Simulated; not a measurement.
**AlSiH (triplet): one geometry, many settings at distance Si1–Al2 = 5.342 Å**

Aim: run AlSiH (triplet) at one geometry under a spread of methods and options, and see what each costs and gives.

Computed with an electronic-structure code, Gaussian basis. Level: the settings change from run to run.

31 further runs of the same task are left out: 2 for a mislabelled method, 23 that didn't finish, 6 set aside as unsound or not needed.

## 1. What is computed

The geometry derives from a PBE0/def2-TZVP stationary point (not a proven minimum). One bond is set to the value named and the two fragments are kept rigid.

3 atoms, charge 0, spin multiplicity 3.

Atoms are counted from 1 here; the program's logs count them from 0.

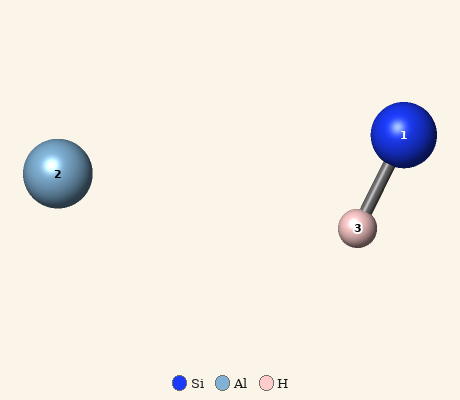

The structure; silicon blue, aluminium light blue, hydrogen pink; atoms are numbered from 1 in the order of the file.

## 2. CASCI(4,3)/6-31G

Contents of in.yaml:

```yaml
crystal:
  periodic: [false, false, false]
  atoms:
    - {symbol: Si, position_ang: [0.000000, -0.469231, 2.063903]}
    - {symbol: Al, position_ang: [0.000000, -0.415222, -3.277824]}
    - {symbol: H, position_ang: [0.000000, 0.884453, 1.213922]}
basis:
  gaussian: {orbitals: 6-31G}
magnetization: {spin_polarized: false, initial_magnetization: 2}
correlation: {active_space: {window: {electrons: 4, orbitals: 3}, fixed_orbitals: true}}
output: {forces: true}
```

On the command line:

```
$ dft run in.yaml --threads 1 --pin off --events-out ev --progress --plain --max-ram 2393MiB
```

Standard output:

```text
Functional definition: HF
  name "HF"
  cite "Fock, Z. Phys. 61, 126 (1930) doi:10.1007/BF01340294"
  parent pbe
  exchange = exact_x
  correlation = 0
310 factors; integrals over basis functions are off by at most 2.2e-4 eV
mean field evaluation 1: about -14453.4421 eV, gradient 8.0e0 eV
mean field evaluation 2: about -14453.4425 eV, gradient 8.0e0 eV
mean field evaluation 4: about -14449.3826 eV, gradient 1.4e1 eV
mean field evaluation 8: about -14455.9565 eV, gradient 2.8e-1 eV
mean field evaluation 16: about -14455.9594 eV, gradient 3.4e-5 eV
mean field evaluation 32: about -14455.9202 eV, gradient 1.0e-1 eV
mean field evaluation 64: about -14455.9183 eV, gradient 4.9e-5 eV
mean field evaluation 96: about -14455.9198 eV, gradient 6.3e-2 eV
mean field evaluation 128: about -14455.9114 eV, gradient 8.4e-2 eV
mean field evaluation 160: about -14455.9526 eV, gradient 4.4e-1 eV
mean field evaluation 192: about -14455.9081 eV, gradient 7.6e-1 eV
mean field evaluation 224: about -14455.9087 eV, gradient 2.0e-1 eV
mean field evaluation 256: about -14453.7294 eV, gradient 4.5e-2 eV
mean field evaluation 288: about -14455.9594 eV, gradient 3.4e-2 eV
mean field -14455.95943293 eV, -531.2467105591 hartree, gradient 4.0e-7 eV, S^2 2.000000; 21 other end points of the search recorded, 0 dependent functions left out
reference -14455.95943293 eV, -531.2467105591 hartree; 15, 13 occupied and 13, 15 virtual orbitals, 310 factors
state -14455.95943293 eV, -531.2467105591 hartree
the calculation of the forces begins
Total energy: -14455.95943293 eV, -531.2467105591 hartree
Atom 0 at     0.000000    -0.469231     2.063903 Å, force    -0.000000     0.510440    -0.390376 eV/Å
Atom 1 at     0.000000    -0.415222    -3.277824 Å, force    -0.000000    -0.007859     0.045611 eV/Å
Atom 2 at     0.000000     0.884453     1.213922 Å, force     0.000000    -0.502581     0.344765 eV/Å
Dipole moment:    -0.000000     0.055142    -0.100097 e Å
```

It took 3.3 s on 1 thread of Intel Xeon Platinum 8259CL at 2.50GHz, shared host.

From the report: 4 determinants; active occupations 2.00, 1.00, 1.00. With so small a space the active step adds no correlation: the energy is the mean field's.

## 3. MRCISD+Q(relaxed)(6,4)/6-31G

Changes to in.yaml since step 2:

```diff
@@ -9,3 +9,2 @@
 magnetization: {spin_polarized: false, initial_magnetization: 2}
-correlation: {active_space: {window: {electrons: 4, orbitals: 3}, fixed_orbitals: true}}
-output: {forces: true}
+correlation: {method: fic_mrcisd_q_relaxed, electrons: valence, active_space: {window: {electrons: 6, orbitals: 4}}}
```

The command is unchanged.

Standard output:

```text
Functional definition: HF
  name "HF"
  cite "Fock, Z. Phys. 61, 126 (1930) doi:10.1007/BF01340294"
  parent pbe
  exchange = exact_x
  correlation = 0
310 factors; integrals over basis functions are off by at most 2.2e-4 eV
mean field evaluation 1: about -14453.4421 eV, gradient 8.0e0 eV
mean field evaluation 2: about -14453.4425 eV, gradient 8.0e0 eV
mean field evaluation 4: about -14449.3826 eV, gradient 1.4e1 eV
mean field evaluation 8: about -14455.9565 eV, gradient 2.8e-1 eV
mean field evaluation 16: about -14455.9594 eV, gradient 3.4e-5 eV
mean field evaluation 32: about -14455.9183 eV, gradient 7.0e-5 eV
mean field evaluation 64: about -14455.9183 eV, gradient 2.9e-6 eV
mean field evaluation 96: about -14455.9328 eV, gradient 1.0e-1 eV
mean field evaluation 128: about -14455.9194 eV, gradient 7.3e-1 eV
mean field evaluation 160: about -14455.9594 eV, gradient 4.7e-2 eV
mean field evaluation 192: about -14455.9327 eV, gradient 1.8e-3 eV
mean field evaluation 224: about -14455.8920 eV, gradient 2.0e-1 eV
mean field evaluation 256: about -14453.7294 eV, gradient 8.1e-3 eV
mean field evaluation 288: about -14455.9175 eV, gradient 2.3e-2 eV
mean field -14455.95943293 eV, -531.2467105591 hartree, gradient 5.1e-6 eV, S^2 2.000000; 21 other end points of the search recorded, 0 dependent functions left out
reference -14455.95943293 eV, -531.2467105591 hartree; 15, 13 occupied and 13, 15 virtual orbitals, 310 factors
state -14455.95943293 eV, -531.2467105591 hartree
contracted CI cycle   1: correlation 0.00000000 eV, 0.0000000000 hartree, residual 7.33e0 eV
contracted CI cycle   2: correlation -1.84061895 eV, -0.0676414987 hartree, residual 1.72e0 eV
contracted CI cycle   3: correlation -1.95646427 eV, -0.0718987358 hartree, residual 4.37e-1 eV
contracted CI cycle   4: correlation -1.96403605 eV, -0.0721769937 hartree, residual 1.18e-1 eV
contracted CI cycle   5: correlation -1.96462340 eV, -0.0721985782 hartree, residual 4.11e-2 eV
contracted CI cycle   6: correlation -1.96470992 eV, -0.0722017578 hartree, residual 2.14e-2 eV
contracted CI cycle   7: correlation -1.96473828 eV, -0.0722028002 hartree, residual 1.23e-2 eV
contracted CI cycle   8: correlation -1.96474795 eV, -0.0722031555 hartree, residual 9.02e-3 eV
contracted CI cycle   9: correlation -1.96475437 eV, -0.0722033912 hartree, residual 7.95e-3 eV
contracted CI cycle  10: correlation -1.96475725 eV, -0.0722034972 hartree, residual 3.51e-3 eV
contracted CI cycle  11: correlation -1.96475765 eV, -0.0722035120 hartree, residual 1.16e-3 eV
state -14455.95943293 eV, -531.2467105591 hartree; corrected -14458.10476107 eV, -531.3255499139 hartree
WARN: 2 active orbitals are nearly empty or full. The corrections depend on them more than the energy does, and are more stable in an active space without them
Total energy: -14458.10476107 eV, -531.3255499139 hartree
```

Wall time 7 s (1 thread of Intel Xeon Platinum 8259CL at 2.50GHz, shared host).

From the report: 6 determinants; active occupations 2.00, 2.00, 1.00, 1.00. The report marks this result as in doubt.

## 4. MRCISD+Q(10,7)/6-31G

Changes to in.yaml since step 3:

```diff
@@ -9,2 +9,3 @@
 magnetization: {spin_polarized: false, initial_magnetization: 2}
-correlation: {method: fic_mrcisd_q_relaxed, electrons: valence, active_space: {window: {electrons: 6, orbitals: 4}}}
+correlation: {method: fic_mrcisd_q, electrons: all, active_space: {window: {electrons: 10, orbitals: 7}, states: [{multiplicity: 3, weights: [0.5, 0.5, 1]}, {multiplicity: 5, weights: [1]}], root: 1}}
+accuracy: high
```

The command is unchanged.

Standard output:

```text
Functional definition: HF
  name "HF"
  cite "Fock, Z. Phys. 61, 126 (1930) doi:10.1007/BF01340294"
  parent pbe
  exchange = exact_x
  correlation = 0
556 factors; integrals over basis functions are off by at most 4.9e-9 eV
mean field evaluation 1: about -14453.4420 eV, gradient 8.0e0 eV
mean field evaluation 2: about -14453.4426 eV, gradient 8.0e0 eV
mean field evaluation 4: about -14449.3827 eV, gradient 1.4e1 eV
mean field evaluation 8: about -14455.9568 eV, gradient 2.8e-1 eV
mean field evaluation 16: about -14455.9595 eV, gradient 3.4e-5 eV
mean field evaluation 32: about -14455.2200 eV, gradient 5.4e0 eV
mean field evaluation 64: about -14455.9170 eV, gradient 1.6e-1 eV
mean field evaluation 96: about -14455.9378 eV, gradient 1.0e-1 eV
mean field evaluation 128: about -14455.9098 eV, gradient 6.4e-2 eV
mean field evaluation 160: about -14455.9413 eV, gradient 6.4e-1 eV
mean field evaluation 192: about -14455.9426 eV, gradient 2.7e-1 eV
mean field evaluation 224: about -14455.8992 eV, gradient 9.2e-2 eV
mean field evaluation 256: about -14455.9327 eV, gradient 1.4e-6 eV
mean field evaluation 288: about -14453.7295 eV, gradient 6.3e-7 eV
mean field -14455.95947379 eV, -531.2467120605 hartree, gradient 3.7e-8 eV, S^2 2.000000; 21 other end points of the search recorded, 0 dependent functions left out
reference -14455.95947379 eV, -531.2467120605 hartree; 15, 13 occupied and 13, 15 virtual orbitals, 556 factors
state -14456.18864471 eV, -531.2551339365 hartree
state -14456.18816609 eV, -531.2551163475 hartree
state -14455.06338254 eV, -531.2137813144 hartree
contracted CI cycle   1: correlation 0.00000000 eV, 0.0000000000 hartree, residual 9.40e0 eV
contracted CI cycle   2: correlation -1.77636843 eV, -0.0652803356 hartree, residual 3.30e0 eV
contracted CI cycle   3: correlation -1.87945950 eV, -0.0690688627 hartree, residual 7.56e-1 eV
contracted CI cycle   4: correlation -1.88817264 eV, -0.0693890647 hartree, residual 2.15e-1 eV
contracted CI cycle   5: correlation -1.88899623 eV, -0.0694193311 hartree, residual 5.83e-2 eV
contracted CI cycle   6: correlation -1.88904427 eV, -0.0694210965 hartree, residual 2.04e-2 eV
contracted CI cycle   7: correlation -1.88904812 eV, -0.0694212379 hartree, residual 5.03e-3 eV
contracted CI cycle   8: correlation -1.88904858 eV, -0.0694212550 hartree, residual 3.05e-3 eV
contracted CI cycle   9: correlation -1.88904882 eV, -0.0694212635 hartree, residual 2.08e-3 eV
contracted CI cycle  10: correlation -1.88904889 eV, -0.0694212664 hartree, residual 1.04e-3 eV
contracted CI cycle  11: correlation -1.88904892 eV, -0.0694212672 hartree, residual 5.86e-4 eV
contracted CI cycle  12: correlation -1.88904892 eV, -0.0694212674 hartree, residual 1.86e-4 eV
contracted CI cycle  13: correlation -1.88904892 eV, -0.0694212674 hartree, residual 8.68e-5 eV
contracted CI cycle  14: correlation -1.88904892 eV, -0.0694212674 hartree, residual 5.19e-5 eV
contracted CI cycle  15: correlation -1.88904892 eV, -0.0694212674 hartree, residual 2.63e-5 eV
contracted CI cycle  16: correlation -1.88904892 eV, -0.0694212674 hartree, residual 9.28e-6 eV
contracted CI cycle  17: correlation -1.88904892 eV, -0.0694212674 hartree, residual 4.35e-6 eV
state -14456.18864471 eV, -531.2551339365 hartree; corrected -14458.22672354 eV, -531.3300319520 hartree
contracted CI cycle   1: correlation 0.00000000 eV, 0.0000000000 hartree, residual 9.40e0 eV
contracted CI cycle   2: correlation -1.77642246 eV, -0.0652823214 hartree, residual 3.29e0 eV
contracted CI cycle   3: correlation -1.87989045 eV, -0.0690846996 hartree, residual 7.53e-1 eV
contracted CI cycle   4: correlation -1.88864475 eV, -0.0694064142 hartree, residual 2.15e-1 eV
contracted CI cycle   5: correlation -1.88949361 eV, -0.0694376094 hartree, residual 6.00e-2 eV
contracted CI cycle   6: correlation -1.88955463 eV, -0.0694398519 hartree, residual 2.50e-2 eV
contracted CI cycle   7: correlation -1.88956638 eV, -0.0694402836 hartree, residual 1.26e-2 eV
contracted CI cycle   8: correlation -1.88957289 eV, -0.0694405229 hartree, residual 1.03e-2 eV
contracted CI cycle   9: correlation -1.88957499 eV, -0.0694406001 hartree, residual 4.01e-3 eV
contracted CI cycle  10: correlation -1.88957522 eV, -0.0694406085 hartree, residual 1.38e-3 eV
contracted CI cycle  11: correlation -1.88957525 eV, -0.0694406098 hartree, residual 6.16e-4 eV
contracted CI cycle  12: correlation -1.88957526 eV, -0.0694406101 hartree, residual 2.51e-4 eV
contracted CI cycle  13: correlation -1.88957526 eV, -0.0694406101 hartree, residual 1.66e-4 eV
contracted CI cycle  14: correlation -1.88957526 eV, -0.0694406101 hartree, residual 8.81e-5 eV
contracted CI cycle  15: correlation -1.88957526 eV, -0.0694406102 hartree, residual 3.79e-5 eV
contracted CI cycle  16: correlation -1.88957526 eV, -0.0694406102 hartree, residual 1.21e-5 eV
contracted CI cycle  17: correlation -1.88957526 eV, -0.0694406102 hartree, residual 3.49e-6 eV
state -14456.18816609 eV, -531.2551163475 hartree; corrected -14458.22700648 eV, -531.3300423499 hartree
contracted CI cycle   1: correlation 0.00000000 eV, 0.0000000000 hartree, residual 9.13e0 eV
contracted CI cycle   2: correlation -1.71779024 eV, -0.0631276270 hartree, residual 3.23e0 eV
contracted CI cycle   3: correlation -1.81682929 eV, -0.0667672451 hartree, residual 6.79e-1 eV
contracted CI cycle   4: correlation -1.82292193 eV, -0.0669911452 hartree, residual 1.58e-1 eV
contracted CI cycle   5: correlation -1.82340257 eV, -0.0670088083 hartree, residual 4.45e-2 eV
contracted CI cycle   6: correlation -1.82343388 eV, -0.0670099589 hartree, residual 1.65e-2 eV
contracted CI cycle   7: correlation -1.82344387 eV, -0.0670103263 hartree, residual 1.07e-2 eV
contracted CI cycle   8: correlation -1.82345366 eV, -0.0670106859 hartree, residual 1.71e-2 eV
contracted CI cycle   9: correlation -1.82345974 eV, -0.0670109094 hartree, residual 7.78e-3 eV
contracted CI cycle  10: correlation -1.82346056 eV, -0.0670109395 hartree, residual 2.16e-3 eV
contracted CI cycle  11: correlation -1.82346069 eV, -0.0670109445 hartree, residual 1.39e-3 eV
contracted CI cycle  12: correlation -1.82346077 eV, -0.0670109474 hartree, residual 1.20e-3 eV
contracted CI cycle  13: correlation -1.82346081 eV, -0.0670109486 hartree, residual 6.29e-4 eV
contracted CI cycle  14: correlation -1.82346081 eV, -0.0670109489 hartree, residual 2.50e-4 eV
contracted CI cycle  15: correlation -1.82346081 eV, -0.0670109490 hartree, residual 1.40e-4 eV
contracted CI cycle  16: correlation -1.82346082 eV, -0.0670109490 hartree, residual 6.56e-5 eV
contracted CI cycle  17: correlation -1.82346082 eV, -0.0670109490 hartree, residual 2.68e-5 eV
contracted CI cycle  18: correlation -1.82346082 eV, -0.0670109490 hartree, residual 1.13e-5 eV
contracted CI cycle  19: correlation -1.82346082 eV, -0.0670109490 hartree, residual 6.24e-6 eV
state -14455.06338254 eV, -531.2137813144 hartree; corrected -14457.03209547 eV, -531.2861301802 hartree
state -14455.06067327 eV, -531.2136817505 hartree
contracted CI cycle   1: correlation 0.00000000 eV, 0.0000000000 hartree, residual 9.13e0 eV
contracted CI cycle   2: correlation -1.71699071 eV, -0.0630982449 hartree, residual 3.24e0 eV
contracted CI cycle   3: correlation -1.81569608 eV, -0.0667256000 hartree, residual 6.92e-1 eV
contracted CI cycle   4: correlation -1.82179796 eV, -0.0669498402 hartree, residual 1.72e-1 eV
contracted CI cycle   5: correlation -1.82227807 eV, -0.0669674838 hartree, residual 5.72e-2 eV
contracted CI cycle   6: correlation -1.82230569 eV, -0.0669684991 hartree, residual 1.98e-2 eV
contracted CI cycle   7: correlation -1.82230982 eV, -0.0669686508 hartree, residual 7.03e-3 eV
contracted CI cycle   8: correlation -1.82231116 eV, -0.0669687000 hartree, residual 6.26e-3 eV
contracted CI cycle   9: correlation -1.82231184 eV, -0.0669687250 hartree, residual 3.05e-3 eV
contracted CI cycle  10: correlation -1.82231192 eV, -0.0669687280 hartree, residual 7.44e-4 eV
contracted CI cycle  11: correlation -1.82231193 eV, -0.0669687283 hartree, residual 2.70e-4 eV
contracted CI cycle  12: correlation -1.82231193 eV, -0.0669687283 hartree, residual 1.18e-4 eV
contracted CI cycle  13: correlation -1.82231193 eV, -0.0669687283 hartree, residual 5.53e-5 eV
contracted CI cycle  14: correlation -1.82231193 eV, -0.0669687283 hartree, residual 2.30e-5 eV
contracted CI cycle  15: correlation -1.82231193 eV, -0.0669687283 hartree, residual 8.56e-6 eV
contracted CI cycle  16: correlation -1.82231193 eV, -0.0669687283 hartree, residual 2.67e-6 eV
state -14455.06067327 eV, -531.2136817505 hartree; corrected -14457.02784421 eV, -531.2859739493 hartree
WARN: 2 active orbitals are nearly empty or full. The corrections depend on them more than the energy does, and are more stable in an active space without them
Total energy: -14458.22700648 eV, -531.3300423499 hartree
```

It took 25 s on 1 thread of Intel Xeon Platinum 8259CL at 2.50GHz, shared host.

From the report: 221 determinants; active occupations (of the averaged states) 2.00, 2.00, 2.00, 1.32, 1.00, 0.84, 0.84. The report marks this result as in doubt.

## 5. CISDT/6-31G

Contents of in.yaml:

```yaml
crystal:
  periodic: [false, false, false]
  atoms:
    - {symbol: Si, position_ang: [0.000000, -0.469231, 2.063903]}
    - {symbol: Al, position_ang: [0.000000, -0.415222, -3.277824]}
    - {symbol: H, position_ang: [0.000000, 0.884453, 1.213922]}
basis:
  gaussian: {orbitals: 6-31G}
magnetization: {spin_polarized: false, initial_magnetization: 2}
correlation: {active_space: {ras: {orbitals: [3, 2, 13], electrons: 8, max_holes: 3, max_particles: 3}, fixed_orbitals: true}}
scf: {lower_state_search: off}
output: {forces: true}
```

Launched as before.

Standard output:

```text
Functional definition: HF
  name "HF"
  cite "Fock, Z. Phys. 61, 126 (1930) doi:10.1007/BF01340294"
  parent pbe
  exchange = exact_x
  correlation = 0
these checks for a lower state are left out or cut short: starts, cluster_reference, orbital_swaps, neighbouring_geometries, increment
310 factors; integrals over basis functions are off by at most 2.2e-4 eV
mean field evaluation 1: about -14453.4421 eV, gradient 8.0e0 eV
mean field evaluation 2: about -14453.4425 eV, gradient 8.0e0 eV
mean field evaluation 4: about -14449.3826 eV, gradient 1.4e1 eV
mean field evaluation 8: about -14455.9565 eV, gradient 2.8e-1 eV
mean field evaluation 16: about -14455.9594 eV, gradient 3.4e-5 eV
mean field -14455.95943293 eV, -531.2467105591 hartree, gradient 4.0e-7 eV, S^2 2.000000; 0 other end points of the search recorded, 0 dependent functions left out
reference -14455.95943293 eV, -531.2467105591 hartree; 15, 13 occupied and 13, 15 virtual orbitals, 310 factors
state -14457.94915855 eV, -531.3198316268 hartree
the calculation of the forces begins
Total energy: -14457.94915855 eV, -531.3198316268 hartree
Atom 0 at     0.000000    -0.469231     2.063903 Å, force    -0.000000     0.139663    -0.195693 eV/Å
Atom 1 at     0.000000    -0.415222    -3.277824 Å, force    -0.000000    -0.010034     0.077807 eV/Å
Atom 2 at     0.000000     0.884453     1.213922 Å, force     0.000000    -0.129628     0.117886 eV/Å
Dipole moment:     0.000000     0.054104    -0.151028 e Å
Checks for a lower state left out: starts, cluster_reference, orbital_swaps, neighbouring_geometries, increment
```

Run time: 3.4 s. Hardware: 1 thread of Intel Xeon Platinum 8259CL at 2.50GHz, shared host.

From the report: 92,720 determinants.

(Continued in part 2 of 2.)
